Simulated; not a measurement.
# Phonon branches of HfN

HfN, cubic, space group Fm3̄m (No. 225), with a = 4.502 Å. The phonons were computed with PBEsol by linear response on a 4 × 4 × 4 mesh of wavevectors (a plane-wave cutoff of 420 eV and 16 × 16 × 16 k-points), at the computed lattice constants. Acoustic and optical branches have colours of their own. The density of states is smoothed a little.

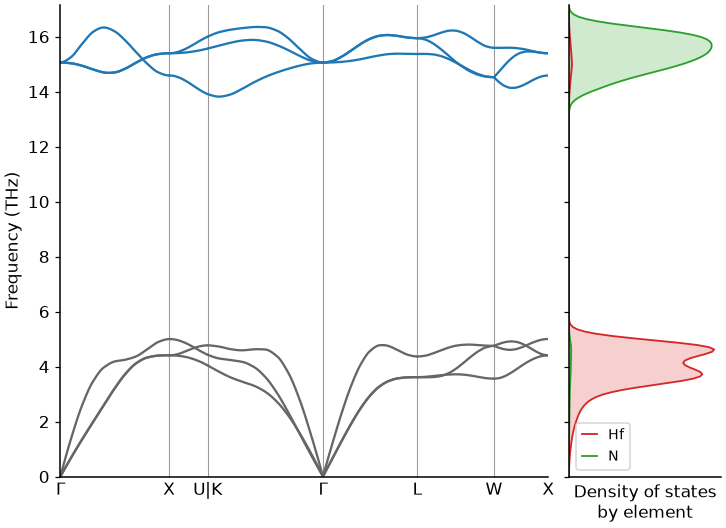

A gap from 5.00 to 13.82 THz parts the acoustic from the optical branches. Under the gap Hf carries nearly 100 % of the kinetic energy, over it N carries nearly 100 %. Half of the modes lie below 5.01 THz. The slopes of the acoustic branches next to Γ give speeds of sound towards X of 3.1 km/s for the two transverse waves and 6.3 km/s for the longitudinal one.

| point | frequencies (THz) |
| --- | --- |
| Γ | 0.00 (3×), 15.06 (3×) |
| X | 4.41 (2×), 5.00, 14.58, 15.39 (2×) |
| U, K | 4.04, 4.43, 4.77, 13.91, 15.57, 16.00 |
| L | 3.61 (2×), 4.36, 15.37, 15.94 (2×) |
| W | 3.56, 4.75 (2×), 14.52 (2×), 15.59 |

Cost of the run (DFPT phonons, PBEsol, HfN, 2 atoms, k-mesh 16×16×16, cutoff 420 eV, q-mesh 4×4×4): 4.6 min of wall time on 8 threads of Arm Neoverse V1, shared host.
